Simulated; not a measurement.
# C₃H₂Se: a spread of methods and bases

How do the results and run time of C₃H₂Se respond when the settings are drawn wide?

The runs use an electronic-structure code, Gaussian basis; the settings change from run to run.

### 1 The relaxed structure

The structure was relaxed beforehand with PBE0-D4 in a triple-zeta def2 set.

SMILES `C#CC=[Se]`, 6 atoms, charge 0, spin multiplicity 1.

Atoms are counted from 1 here; the program's logs count them from 0.

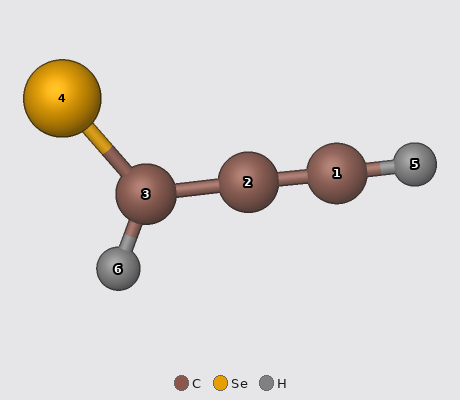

The structure; carbon brown, selenium amber, hydrogen grey; atoms are numbered from 1 in the order of the file.

### 2 CCSD/pcseg-2

Set apart from the defaults: a grid of angular degree 47, a point charge of 1.00 e beside it, relativity set to scalar.

File in.yaml:

```yaml
crystal:
  periodic: [false, false, false]
  atoms:
    - {symbol: C, position_ang: [0.389341, 1.271479, -0.838098]}
    - {symbol: C, position_ang: [0.136240, 0.296683, -0.173696]}
    - {symbol: C, position_ang: [-0.136529, -0.828216, 0.610067]}
    - {symbol: Se, position_ang: [-1.513977, -1.903392, 0.374971]}
    - {symbol: H, position_ang: [0.598154, 2.128725, -1.434393]}
    - {symbol: H, position_ang: [0.568871, -1.029280, 1.414849]}
basis:
  gaussian: {orbitals: pcseg-2, final_grid: {core_spheres: 20, valence_spheres: 16, degree: 47}, point_charges: [{charge: 1.00, position_ang: [3.484, -0.936, -0.686]}]}
hamiltonian: {xc: {name: HF}, pseudopotentials: {relativity: scalar}}
correlation: {method: ccsd}
```

The run is started by

```sh
$ dft run in.yaml --threads 2 --pin off --events-out ev --progress --plain --max-ram 4352MiB
```

Log:

```text
Functional definition: HF
  name "HF"
  cite "Fock, Z. Phys. 61, 126 (1930) doi:10.1007/BF01340294"
  parent pbe
  exchange = exact_x
  correlation = 0
988 factors; integrals over basis functions are off by at most 8.1e-4 eV
mean field evaluation 1: about -69023.9749 eV, gradient 2.8e1 eV
mean field evaluation 2: about -69024.1552 eV, gradient 2.8e1 eV
mean field evaluation 4: about -69026.5764 eV, gradient 4.7e0 eV
mean field evaluation 8: about -69026.6460 eV, gradient 3.9e-1 eV
mean field evaluation 16: about -69023.9764 eV, gradient 2.8e1 eV
mean field evaluation 32: about -69021.4785 eV, gradient 3.2e0 eV
mean field evaluation 64: about -69021.4930 eV, gradient 4.1e-1 eV
mean field -69026.64695653 eV, -2536.6824877107 hartree, gradient 2.4e-6 eV, S^2 0.000000; 1 other end points of the search recorded, 0 dependent functions left out; unrestricted orbitals would lower it
12 core orbitals not correlated: weight in the atoms' cores, before any rotation towards them, 1.000 or more for the frozen orbitals, at most 0.000 for the correlated occupied ones
reference -69026.64695653 eV, -2536.6824877107 hartree; 15, 15 occupied and 134, 134 virtual orbitals, 988 factors
second order -18.22164649 eV of doubles, -0.00000000 eV of singles
cycle   1  -17.86137291 eV  change    3.6e-1 eV  update   1.2e-1
cycle   2  -18.46804344 eV  change   -6.1e-1 eV  update   4.1e-2
cycle   3  -18.60523864 eV  change   -1.4e-1 eV  update   2.0e-2
cycle   4  -18.60131636 eV  change    3.9e-3 eV  update   6.5e-3
cycle   5  -18.60371520 eV  change   -2.4e-3 eV  update   3.5e-3
cycle   6  -18.60506313 eV  change   -1.3e-3 eV  update   1.0e-3
cycle   7  -18.60484803 eV  change    2.2e-4 eV  update   5.3e-4
cycle   8  -18.60472204 eV  change    1.3e-4 eV  update   1.7e-4
cycle   9  -18.60476572 eV  change   -4.4e-5 eV  update   6.2e-5
cycle  10  -18.60472563 eV  change    4.0e-5 eV  update   1.9e-5
cycle  11  -18.60471401 eV  change    1.2e-5 eV  update   9.3e-6
Total energy: -69045.25167054 eV, -2537.3661983397 hartree
Relativity: scalar
```

Wall time 22 s (2 threads of Arm Neoverse V1, shared host); peak memory 1.2 GiB.

T1 0.014.

### 3 PBE-QIDH/pcseg-2

This run has high accuracy.

Changes to in.yaml since step 2:

```diff
@@ -10,4 +10,4 @@
 basis:
-  gaussian: {orbitals: pcseg-2, final_grid: {core_spheres: 20, valence_spheres: 16, degree: 47}, point_charges: [{charge: 1.00, position_ang: [3.484, -0.936, -0.686]}]}
-hamiltonian: {xc: {name: HF}, pseudopotentials: {relativity: scalar}}
-correlation: {method: ccsd}
+  gaussian: {orbitals: pcseg-2}
+hamiltonian: {xc: {name: PBE-QIDH}}
+accuracy: high
```

Launched as before.

Log:

```text
Functional definition: PBE-QIDH
  name "PBE-QIDH"
  cite "Brémond, Sancho-García, Pérez-Jiménez & Adamo, J. Chem. Phys. 141, 031101 (2014) doi:10.1063/1.4890314"
  cite "Perdew, Burke & Ernzerhof, Phys. Rev. Lett. 77, 3865 (1996) doi:10.1103/PhysRevLett.77.3865"
  parameter a = 3^(-1/3)
  parameter c = 1/3
  exchange = (1 - a)*pbe_x + a*exact_x
  correlation = (1 - c)*pbe_c + c*(mp2_os + mp2_ss)
2608 factors; integrals over basis functions are off by at most 2.2e-8 eV
mean field evaluation 1: about -68460.3087 eV, gradient 3.4e1 eV
mean field evaluation 2: about -68460.4964 eV, gradient 3.3e1 eV
mean field evaluation 4: about -68463.4229 eV, gradient 6.0e0 eV
mean field evaluation 8: about -68463.5179 eV, gradient 8.3e-1 eV
mean field evaluation 16: about -68463.5200 eV, gradient 1.1e-3 eV
mean field -68463.51995624 eV, -2515.9879521512 hartree, gradient 4.4e-8 eV, S^2 0.000000; 0 other end points of the search recorded, 0 dependent functions left out; unrestricted orbitals would lower it
12 core orbitals not correlated: weight in the atoms' cores, before any rotation towards them, 1.000 or more for the frozen orbitals, at most 0.000 for the correlated occupied ones
reference -68463.51995730 eV, -2515.9879521903 hartree; 15, 15 occupied and 134, 134 virtual orbitals, 2608 factors
second order -20.72868021 eV of doubles, -0.00000000 eV of singles
Total energy: -68470.42951737 eV, -2516.2418738394 hartree
```

Wall time 14 s (2 threads of Arm Neoverse V1, shared host); peak memory 0.65 GiB.

### 4 r2SCAN50/def2-TZVP

Options: atoms shaken by 0.08 Å.

File in.yaml:

```yaml
crystal:
  periodic: [false, false, false]
  atoms:
    - {symbol: C, position_ang: [0.298249, 1.223786, -0.867246]}
    - {symbol: C, position_ang: [0.268154, 0.256407, -0.129075]}
    - {symbol: C, position_ang: [-0.082667, -0.999572, 0.695641]}
    - {symbol: Se, position_ang: [-1.535550, -1.825976, 0.260304]}
    - {symbol: H, position_ang: [0.638526, 2.151114, -1.494386]}
    - {symbol: H, position_ang: [0.618605, -1.037284, 1.420291]}
basis:
  gaussian: {orbitals: def2-TZVP}
hamiltonian: {xc: {name: r2SCAN50}}
```

Same command.

Log:

```text
Functional definition: r2SCAN50
  name "r2SCAN50"
  cite "Bursch, Neugebauer, Ehlert & Grimme, J. Chem. Phys. 156, 134105 (2022) doi:10.1063/5.0086040"
  cite "Furness, Kaplan, Ning, Perdew & Sun, J. Phys. Chem. Lett. 11, 8208 (2020) doi:10.1021/acs.jpclett.0c02405"
  cite "Furness, Kaplan, Ning, Perdew & Sun, J. Phys. Chem. Lett. 11, 9248 (2020) doi:10.1021/acs.jpclett.0c03077"
  parent r2scan
  parameter a = 0.5
  parameter k0 = 0.174
  parameter k1 = 0.065
  parameter a1 = 4.9479
  exchange = (1 - a)*r2scan_x(k0 = k0, k1 = k1, a1 = a1) + a*exact_x
  correlation = r2scan_c
1216 factors; their error is unknown
mean field evaluation 1: about -68481.8277 eV, gradient 3.9e1 eV
mean field evaluation 2: about -68480.5652 eV, gradient 4.3e1 eV
mean field evaluation 4: about -68485.8935 eV, gradient 3.7e0 eV
mean field evaluation 8: about -68485.9268 eV, gradient 1.3e-1 eV
mean field evaluation 16: about -68486.8085 eV, gradient 3.4e-4 eV
mean field -68486.80851550 eV, -2516.8437909186 hartree, gradient 4.5e-5 eV, S^2 0.000000; 0 other end points of the search recorded, 0 dependent functions left out
reference -68486.80852127 eV, -2516.8437911306 hartree; 27, 27 occupied and 126, 126 virtual orbitals, 1216 factors
Total energy: -68486.80852127 eV, -2516.8437911306 hartree
```

It took 4 s on 2 threads of Arm Neoverse V1, shared host; peak memory 0.27 GiB.

### 5 wB97X-V/cc-pVTZ-DK

Options: a grid of angular degree 11, finite nuclei, high accuracy.

File in.yaml:

```yaml
crystal:
  periodic: [false, false, false]
  atoms:
    - {symbol: C, position_ang: [0.389341, 1.271479, -0.838098]}
    - {symbol: C, position_ang: [0.136240, 0.296683, -0.173696]}
    - {symbol: C, position_ang: [-0.136529, -0.828216, 0.610067]}
    - {symbol: Se, position_ang: [-1.513977, -1.903392, 0.374971]}
    - {symbol: H, position_ang: [0.598154, 2.128725, -1.434393]}
    - {symbol: H, position_ang: [0.568871, -1.029280, 1.414849]}
basis:
  gaussian: {orbitals: cc-pVTZ-DK, final_grid: {core_spheres: 5, valence_spheres: 4, degree: 11}, nuclear_model: gaussian}
hamiltonian: {xc: {name: wB97X-V}}
accuracy: high
```

Launched as before.

Log:

```text
Functional definition: wB97X-V
  name "wB97X-V"
  cite "Mardirossian & Head-Gordon, Phys. Chem. Chem. Phys. 16, 9904 (2014) doi:10.1039/C3CP54374A"
  cite "Becke, J. Chem. Phys. 107, 8554 (1997) doi:10.1063/1.475007"
  cite "Vydrov & Van Voorhis, J. Chem. Phys. 133, 244103 (2010) doi:10.1063/1.3521275"
  parameter omega = 0.3/bohr
  parameter cx = 0.167
  parameter cx1 = 0.603
  parameter cx2 = 1.194
  parameter css0 = 0.556
  parameter css1 = -0.257
  parameter cos0 = 1.219
  parameter cos1 = -1.850
  parameter b = 6.0
  parameter c = 0.01
  exchange = spin_sum(e_x_unif_sr(omega)*poly(b97_u_x, 1 - cx, cx1, cx2)) + cx*exact_x_sr(omega) + exact_x_lr(omega)
  correlation = spin_sum(e_c_pw_same_spin*poly(b97_u_same, css0, css1))
      + integral(e_c_pw_opposite_spin*poly(b97_u_opposite, cos0, cos1)) + vv10(b, c)
2534 factors; integrals over basis functions are off by at most 4.2e-9 eV
375 factors; integrals over basis functions are off by at most 1.3e-9 eV
mean field evaluation 1: about -69254.2242 eV, gradient 3.1e1 eV
mean field evaluation 2: about -69255.0645 eV, gradient 2.4e1 eV
mean field evaluation 4: about -69256.4542 eV, gradient 2.1e0 eV
mean field evaluation 8: about -69256.5459 eV, gradient 2.5e-1 eV
mean field evaluation 16: about -69256.5462 eV, gradient 2.7e-4 eV
mean field evaluation 32: about -69256.5462 eV, gradient 3.2e-8 eV
mean field -69256.54615387 eV, -2545.1311273817 hartree, gradient 3.2e-8 eV, S^2 0.000000; 0 other end points of the search recorded, 0 dependent functions left out
reference -69256.54615378 eV, -2545.1311273785 hartree; 27, 27 occupied and 134, 134 virtual orbitals, 2534 factors
Total energy: -69256.54615378 eV, -2545.1311273785 hartree
Relativity: scalar
```

Wall time 29 s (2 threads of Arm Neoverse V1, shared host); peak memory 0.72 GiB.

### 6 MP2/def2-TZVPP

This run has multiplicity 3, density fitting with def2-universal-jkfit, relativity set to scalar.

Changes to in.yaml since step 5:

```diff
@@ -10,4 +10,6 @@
 basis:
-  gaussian: {orbitals: cc-pVTZ-DK, final_grid: {core_spheres: 5, valence_spheres: 4, degree: 11}, nuclear_model: gaussian}
-hamiltonian: {xc: {name: wB97X-V}}
-accuracy: high
+  gaussian: {orbitals: def2-TZVPP, fitting: {mean_field: def2-universal-jkfit}}
+magnetization: {spin_polarized: true, initial_magnetization: 2}
+hamiltonian: {xc: {name: HF}, pseudopotentials: {relativity: scalar}}
+correlation: {method: mp2}
+output: {forces: true}
```

Same command.

Log:

```text
Functional definition: HF
  name "HF"
  cite "Fock, Z. Phys. 61, 126 (1930) doi:10.1007/BF01340294"
  parent pbe
  exchange = exact_x
  correlation = 0
527 factors; integrals over basis functions are off by at most 8.9e-1 eV
mean field evaluation 1: about -69019.5126 eV, gradient 2.3e1 eV
mean field evaluation 2: about -69022.3687 eV, gradient 1.2e1 eV
mean field evaluation 4: about -69023.3207 eV, gradient 1.8e0 eV
mean field evaluation 8: about -69023.4534 eV, gradient 4.0e-1 eV
mean field evaluation 16: about -69023.0067 eV, gradient 4.6e0 eV
mean field evaluation 32: about -69023.2623 eV, gradient 1.7e0 eV
mean field -69023.47328694 eV, -2536.5658575044 hartree, gradient 2.8e-6 eV, S^2 2.174007; 7 other end points of the search recorded, 0 dependent functions left out
12 core orbitals not correlated: weight in the atoms' cores, before any rotation towards them, 1.000 or more for the frozen orbitals, at most 0.000 for the correlated occupied ones
reference -69023.47328694 eV, -2536.5658575044 hartree; 16, 14 occupied and 141, 143 virtual orbitals, 527 factors
second order -18.18139219 eV of doubles, -0.00000000 eV of singles
the calculation of the forces begins
Total energy: -69041.65467913 eV, -2537.2340113437 hartree
Relativity: scalar
Atom 0 at     0.389341     1.271479    -0.838098 Å, force    -0.487800    -1.542418     0.974608 eV/Å
Atom 1 at     0.136240     0.296683    -0.173696 Å, force     0.336951     1.630828    -1.187683 eV/Å
Atom 2 at    -0.136529    -0.828216     0.610067 Å, force     1.558161     1.053922     0.413644 eV/Å
Atom 3 at    -1.513977    -1.903392     0.374971 Å, force    -1.072565    -0.836948    -0.183302 eV/Å
Atom 4 at     0.598154     2.128725    -1.434393 Å, force    -0.002727    -0.152553     0.136238 eV/Å
Atom 5 at     0.568871    -1.029280     1.414849 Å, force    -0.332020    -0.152832    -0.153505 eV/Å
Dipole moment:    -0.037229    -0.115494     0.072382 e Å
```

Wall time 15 s (2 threads of Arm Neoverse V1, shared host); peak memory 0.38 GiB.

Largest force 2.045 eV/Å, dipole 0.68 D, ⟨S²⟩ 2.174. The spin excess of 0.17 shows a contaminated determinant.

(Part 1 of 2 ends here.)
